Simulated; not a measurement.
# Sn: field-gradient calculation

The run: field-gradient calculation of Sn (2 atoms in the cell). Method and program: DFT, LDA, all-electron PAW with datasets made for the crystal, scalar-relativistic, no spin polarisation.

The structure derives from an entry of the Crystallography Open Database. It belongs to a series of runs on one base structure; here: equal xy, yz and zx shear strains of -1 %, crystal datasets. Figures and captions count atoms from 1; the log counts them from 0 in places.

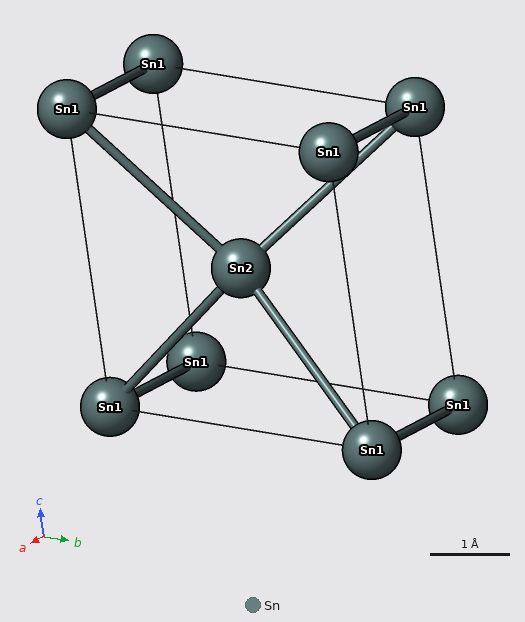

Fig. 1: The input geometry (ball-and-stick view of the reduced cell, seen slightly off an axis; atoms are numbered from 1 in the order of the input). An atom can appear more than once, as a periodic image. Near neighbours in the periodic cell (some may lie outside the picture): Sn has 6 Sn at 3.01 to 3.18 Å.

### The input
```yaml
crystal:
  lattice:
    - [-2.9383825, 2.922476, 1.59065]
    - [2.922476, -2.9383825, 1.59065]
    - [2.909224, 2.909224, -1.6198085]
  atoms:
    - { symbol: Sn, position: [0.0, 0.0, 0.0] }
    - { symbol: Sn, position: [0.75, 0.25, 0.5] }
kpoints:
  mp_grid: { grid: [15, 15, 15] }
scf:
  occupations: { method: fermi_dirac, width: 0.05 }
hamiltonian:
  xc: lda
  pseudopotentials: { kind: all_electron, datasets: crystal }
output:
  forces: true
  stress: true
  eigenvalues: true
  efg: { contact_densities: true }
```

Hardware: 1 thread of Arm Neoverse V1, 24 GiB of memory available, shared host.

Launched with:
```bash
dft run input.yaml --threads 1 --pin off --max-ram 3072MiB --backend cpu --events-out ev --progress --plain --runs-dir out
```

### Log
```
hamiltonian.pseudopotentials.datasets: crystal makes datasets for this crystal and solves the spheres of its atoms anew in each pass: cutoff 240.0 eV, the density's 960.0 eV; recipe 136d1eaa6ce7.33, for an error of 0.50 meV an atom under PBE, 1.0 meV for the cell; an energy difference from a run of another recipe may be off by several times the error for the cell, under r2SCAN by more, where some 0.1 meV an atom stays at smaller errors; Sn in spheres of 1.376 Å, 14 of its electrons in bands
band count auto-derived: 20 (N_el = 28.0; filled up to band 14; 18 by the electrons, moments and atoms)
Sn: output.efg is read without spin–orbit coupling, which moves field gradients at and beside such atoms by some per cent and up to a factor of two; PAW files take it under magnetization.noncollinear and magnetization.spin_orbit
Engine: dft, aarch64-unknown-linux-gnu
Pseudopotentials: kind: all_electron
Pseudopotential: Sn, paw, valence charge 14, recommended cutoff 240 eV (normal), crystal/all_electron/lda/scalar/gaussian/Sn, Koelling and Harmon's equation, gaussian nucleus
Functional definition: SPW92
  exchange = slater_x
  correlation = pw_c
Crystal: 2 atoms, lattice volume = 54.092 Å³
Basis set: ecut = 240 eV, 449 PW (Γ)
Bands: 20, of which v1, the nominal top of the filled ones, is band 14 counted from 1 (13 counted from 0)
Symmetry: 4 space group operations
Space group: C2/c (ITA 15), of the structure as read, at distance tolerance 3.8e-5 Å
k-points: 904 of 3375
Non-local potential: Sn, projectors of the file, l = 0: 1, l = 1: 1, l = 2: 2
PAW form: soft (Blöchl's): semilocal exchange-correlation on the pseudo side does not see the compensation charge
PAW one-centre angular grid: Sn, 590 points (default); XC on its mesh's 1863 points in the sphere
Initial density: superposition of atomic densities (neutral atoms: chi_scale 0, normalization atom)
Initial wavefunctions: pseudopotential atomic-orbital guess
Functional: x = slater, c = lda
iter 1 solved again at ethr=4.39e-4 eV; its pass at ethr=1.00e-1 eV (dr2=1.23e-1 eV) is discarded
SCF iter   1: F=—  HF=-335889.910546 eV  |F-HF|=—  |Δ(HF+E_count)|=         —  Δρ=1.51e-2  dr2=1.16e-1  ethr=4.39e-4  ⟨swp⟩=5.2  Hψ=104290  notcnv=0
preconditioner: auto → Kerker (q_TF=auto, 2.445 Å⁻¹)  [metal: Δε(μ)=0.002 eV  Ē_g=21.467 eV  σ=0.050 eV  W_gap=0.01  n_scr=16 (ndim 8)  ℏωp=26.7 eV  f_vac=0.000  D(μ)=0.95/eV (n_scr^D=4)]
SCF iter   2: F=—  HF=-335889.866243 eV  |F-HF|=—  |Δ(HF+E_count)|=   4.43e-2  Δρ=9.81e-3  dr2=4.97e-2  ethr=4.15e-4  ⟨swp⟩=2.1  Hψ=33534  notcnv=0  defer=56
iter 3 solved again at ethr=8.40e-6 eV; its pass at ethr=1.78e-4 eV (dr2=2.35e-3 eV) is discarded
SCF iter   3: F=—  HF=-335889.840850 eV  |F-HF|=—  |Δ(HF+E_count)|=   2.54e-2  Δρ=2.09e-3  dr2=2.31e-3  ethr=8.40e-6  ⟨swp⟩=2.0  Hψ=76242  notcnv=0  defer=17
SCF iter   4: F=—  HF=-335889.840360 eV  |F-HF|=—  |Δ(HF+E_count)|=   4.90e-4  Δρ=1.03e-3  dr2=5.55e-4  ethr=8.25e-6  ⟨swp⟩=2.0  Hψ=31007  notcnv=0  defer=16
SCF iter   5: F=—  HF=-335889.840291 eV  |F-HF|=—  |Δ(HF+E_count)|=   6.85e-5  Δρ=6.51e-5  dr2=2.92e-6  ethr=1.98e-6  ⟨swp⟩=3.0  Hψ=48060  notcnv=0  defer=15
SCF iter   6: F=—  HF=-335889.840288 eV  |F-HF|=—  |Δ(HF+E_count)|=   3.25e-6  Δρ=3.34e-5  dr2=4.48e-7  ethr=1.04e-8  ⟨swp⟩=3.0  Hψ=43997  notcnv=0  defer=5
SCF iter   7: F=—  HF=-335889.840287 eV  |F-HF|=—  |Δ(HF+E_count)|=   6.38e-7  Δρ=1.39e-5  dr2=1.00e-7  ethr=1.60e-9  ⟨swp⟩=3.0  Hψ=40496  notcnv=0  defer=3
SCF iter   8: F=-335889.840287 eV  HF=-335889.840287 eV  |F-HF|=1.36e-8  |Δ(HF+E_count)|=   4.69e-8  Δρ=4.89e-6  dr2=1.42e-8  ethr=3.59e-10  ⟨swp⟩=2.0  Hψ=31001  notcnv=0  defer=1
SCF 1 converged in 8 iterations: F = -335889.840289 eV  dr2 = 1.42e-8
  Residual-converged pass: ⟨swp⟩=2.3  Hψ=31031  notcnv=0  max |occ|·‖R‖ = 5.3e-6 eV (tolerance 5.3e-6 eV)  dr2=1.42e-8  dr2_onsite=1.02e-8  max |Δocc| = 2.7e-10
  greatest PAW one-centre occupation: 0.987 electrons in one spin orbital (limit 2), on the Sn atom at site 1 (counted from 0), in its partial waves of l = 2
SCF converged after 8 iterations
Free energy (F): -335889.840289 eV
Harris-Foulkes:  -335889.840289 eV  (|F-HF|=1.36e-8)
Internal energy: -335889.832528 eV  (E = F + TS)
E sigma→0 (E₀):  -335889.836408 eV
Entropy (-TS):   -0.007761 eV (-3.880 meV/atom)
Past the cutoff: the bands carry plane waves up to 1.75 times it, of which those up to 1.5 times it add -0.000430 eV an atom, each by itself; the spheres take 0.000970 eV an atom off the energy for waves past 1.75 times it
By the cutoff:   a pressure is off by up to 0.011 GPa (1.2 times the spheres' own share and the shells' term, over an atom's volume, and 0.004 GPa: a bound that held against runs at twice the plane waves)
Past the cutoffs: a stress includes 0.0026 GPa for waves and charges beyond them, in addition to the slope of what the spheres take
In the spheres:  the bands' charges fall short by 1.1e-6 e at most (sound up to 1e-3)
Fermi energy:    13.392035 eV
--- Per-component energies (eV) ---
  E_band       = -87.055042
  E_kinetic    = 186.721176
  E_local      = -1980.841016  (includes V_loc(G=0)·N_el)
  E_nonlocal   = 402.555403
  E_hartree    = 939.490016
  E_xc         = -110.125950
  E_vxc        = -134.638666  (∫ρ·V_xc dr)
  E_paw        = -339086.669635  (= ΣΔE_a)
  E_vpaw       = -6886.336660  (= ΣTr[D̂ρ^β])
  E_ewald      = -2687.465818
  E_smearing   = -0.007761  (= −TS)
  E_closure    = 6446.503297  (closes the sum)
  Σ components = -335889.840289   (vs F -335889.840289, Δ=0.00e0)
  The terms above E_closure are by the made datasets' own strengths, without shells solved beside the bands.
--- Forces (eV/Å), atoms counted from 1 ---
  atom   1  Sn     0.01954843    -0.01954843     0.00000000
  atom   2  Sn    -0.01954843     0.01954843    -0.00000000
  max |Σ_I F_I| component: 0.00e0 eV/Å
--- Stress (GPa, compression-positive) ---
       -1.449061       0.274951       0.292027
        0.274951      -1.449061       0.292027
        0.292027       0.292027      -2.415242
  P = ⅓ Tr σ = -1.7711 GPa (-17.711 kbar)
--- PAW observables at the nuclei: V_zz in 10²¹ V/m², potentials from the cell's mean, atoms counted from 1 ---
  atom   1  Sn V_zz =    +4.594310   η = 0.0112   by run symmetry: allowed
            electrostatic potential = -8170.243703 V   contact ρ = 1231370.238160 e/Å³
  atom   2  Sn V_zz =    +4.594310   η = 0.0112   by run symmetry: allowed
            electrostatic potential = -8170.243703 V   contact ρ = 1231370.238160 e/Å³
--- Band table (eV; the first three rows and the last of 904) ---
  k-point 0: bands = ["-8.1298", "-8.0374", "-7.9988", "-7.9815", "-7.8298", "-7.8296", "-7.8187", "-7.8183", "-7.7303", "-7.6203", "2.2143", "9.6558", "11.3620", "11.5074", "16.4954", "19.5688", "19.6092", "20.1623"]
  k-point 1: bands = ["-8.1260", "-8.0382", "-7.9956", "-7.9839", "-7.8317", "-7.8275", "-7.8172", "-7.8171", "-7.7326", "-7.6242", "2.2548", "9.3129", "11.4104", "11.7642", "16.6922", "19.1852", "19.3327", "20.1892"]
  k-point 2: bands = ["-8.1147", "-8.0401", "-7.9915", "-7.9854", "-7.8374", "-7.8219", "-7.8141", "-7.8128", "-7.7393", "-7.6355", "2.3763", "8.5965", "11.5552", "12.2408", "17.2641", "18.4063", "18.7522", "20.0390"]
  k-point 903: bands = ["-8.0522", "-8.0515", "-7.8674", "-7.8564", "-7.8446", "-7.8422", "-7.8262", "-7.8179", "-7.8135", "-7.8113", "5.6596", "5.7998", "8.6369", "8.7796", "18.4114", "18.4352", "22.4545", "22.6406"]
```

### Results in brief

| quantity | value |
| --- | --- |
| outcome | converged |
| space group (tolerance 0.01 Å) | C2/c (15) |
| electrons in bands (core shells apart) | 28 |
| free energy | −335889.8403 eV |
| Fermi energy | 13.392 eV |
| pressure | −1.77 GPa |
| field gradient V_zz (10²¹ V/m²) | Sn 4.59, Sn 4.59 |
| largest force (length of the vector) | 0.028 eV/Å |
| wall time | 2.1 min |
| peak memory | 1.6 GiB |

Warnings of the run: the field gradients leave out spin–orbit coupling.
